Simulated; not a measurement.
## Single-point calculation of Si₄H₈ (charge −1)

System: Si₄H₈ (cyclo-(SiH2)4), charge −1, multiplicity 2.
Method: UKS r2SCANh-d4/6-31G*.

Some settings of this run were made unusual or wrong on purpose. The geometry was changed on purpose from one at this level: PBE-D4/def2-SVP. Figures and captions count atoms from 1; the log counts them from 0 in places.

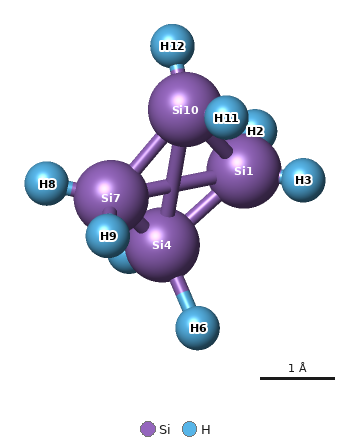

**Figure 1.** The structure (ball-and-stick view, seen at a tilt; atoms are numbered from 1 in the order of the input).

Input
```yaml
crystal:
  periodic: [false, false, false]
  atoms:
    - {symbol: Si, position_ang: [0.620284, -0.959336, 0.035685]}
    - {symbol: H, position_ang: [0.368933, -1.999435, 0.034417]}
    - {symbol: H, position_ang: [1.426404, -1.085886, -0.071212]}
    - {symbol: Si, position_ang: [-0.025395, -0.003499, 0.990306]}
    - {symbol: H, position_ang: [-0.565959, -0.377208, 1.511465]}
    - {symbol: H, position_ang: [0.832036, 0.470541, 1.748289]}
    - {symbol: Si, position_ang: [-0.656308, 0.742577, 0.088975]}
    - {symbol: H, position_ang: [-1.508306, 1.011941, 0.061355]}
    - {symbol: H, position_ang: [-0.266951, 1.913158, -0.055832]}
    - {symbol: Si, position_ang: [-0.102571, -0.029638, -1.155330]}
    - {symbol: H, position_ang: [0.586978, 0.345588, -1.496555]}
    - {symbol: H, position_ang: [-0.599173, -0.509765, -1.734641]}
basis:
  gaussian: {orbitals: "6-31G*"}
total_charge: -1
magnetization: {spin_polarized: true, initial_magnetization: 1}
hamiltonian: {xc: {name: r2SCANh}, dispersion: d4}
scf: {omitted_lower_state_checks: [starts]}
output: {forces: true}
```

Launch command:
```bash
dft run in.yaml --threads 4 --pin off --events-out ev --progress --plain --max-ram 3916MiB
```

Log
```
Functional definition: r2SCANh
  name "r2SCANh"
  cite "Bursch, Neugebauer, Ehlert & Grimme, J. Chem. Phys. 156, 134105 (2022) doi:10.1063/5.0086040"
  cite "Furness, Kaplan, Ning, Perdew & Sun, J. Phys. Chem. Lett. 11, 8208 (2020) doi:10.1021/acs.jpclett.0c02405"
  cite "Furness, Kaplan, Ning, Perdew & Sun, J. Phys. Chem. Lett. 11, 9248 (2020) doi:10.1021/acs.jpclett.0c03077"
  parent r2scan
  parameter a = 0.1
  parameter k0 = 0.174
  parameter k1 = 0.065
  parameter a1 = 4.9479
  exchange = (1 - a)*r2scan_x(k0 = k0, k1 = k1, a1 = a1) + a*exact_x
  correlation = r2scan_c
these checks for a lower state are left out or cut short: starts
917 factors; integrals over basis functions are off by at most 3.5e-4 eV
mean field evaluation 1: about -31514.5181 eV, gradient 3.3e1 eV
mean field evaluation 2: about -31508.4229 eV, gradient 4.7e1 eV
mean field evaluation 4: about -31521.9956 eV, gradient 1.2e0 eV
mean field evaluation 8: about -31522.2173 eV, gradient 7.0e-2 eV
mean field evaluation 16: about -31522.2174 eV, gradient 2.9e-4 eV
a density is far from that of the atoms, so the factors are made again for it
961 factors; integrals over basis functions are off by at most 9.5e-5 eV
mean field -31522.21738517 eV, -1158.4201223787 hartree, gradient 1.5e-5 eV, S^2 0.753853; 0 other end points of the search recorded, 0 dependent functions left out
the calculation of the forces begins
reference -31522.21740022 eV, -1158.4201229317 hartree; 33, 32 occupied and 59, 60 virtual orbitals, 961 factors
Total energy: -31522.34357809 eV, -1158.4247598829 hartree
Atom 0 at     0.620284    -0.959336     0.035685 Å, force   -28.297034   -15.417446    -4.853055 eV/Å
Atom 1 at     0.368933    -1.999435     0.034417 Å, force    -5.339975   -21.412544     0.431542 eV/Å
Atom 2 at     1.426404    -1.085886    -0.071212 Å, force    65.493613    -9.506678    -8.638043 eV/Å
Atom 3 at    -0.025395    -0.003499     0.990306 Å, force    51.340439     8.884793    41.822010 eV/Å
Atom 4 at    -0.565959    -0.377208     1.511465 Å, force   -39.398013   -27.704003    39.882056 eV/Å
Atom 5 at     0.832036     0.470541     1.748289 Å, force     6.036714     3.576736     6.834140 eV/Å
Atom 6 at    -0.656308     0.742577     0.088975 Å, force    -8.566250    42.580593   -23.539068 eV/Å
Atom 7 at    -1.508306     1.011941     0.061355 Å, force   -46.906512    14.708307    -0.863820 eV/Å
Atom 8 at    -0.266951     1.913158    -0.055832 Å, force     2.629751     9.144918    -1.269635 eV/Å
Atom 9 at    -0.102571    -0.029638    -1.155330 Å, force   -17.054410    -5.719356     5.534267 eV/Å
Atom 10 at     0.586978     0.345588    -1.496555 Å, force    45.695994    25.200957   -24.090494 eV/Å
Atom 11 at    -0.599173    -0.509765    -1.734641 Å, force   -25.634317   -24.336278   -31.249901 eV/Å
Dipole moment:    -0.044961    -0.151541    -0.174224 e Å
Checks for a lower state left out: starts
```

Outcome

| quantity | value |
| --- | --- |
| outcome | converged |
| total energy | −31522.3436 eV |
| mean-field energy | −31522.2174 eV |
| dispersion energy | −0.1262 eV |
| ⟨S²⟩ | 0.754 |
| SCF solution under orbital rotations | stable |
| largest force (length of the vector) | 66.812 eV/Å |
| hardware | 4 threads of Arm Neoverse V1, 23 GiB of memory available, shared host |
| wall time | 11 s (CPU time 40 s) |
| peak memory | 0.41 GiB |

What went wrong

A setting was made wrong on purpose: squeeze. The run converged all the same; its numbers are those of the faulty input and shouldn't be used.
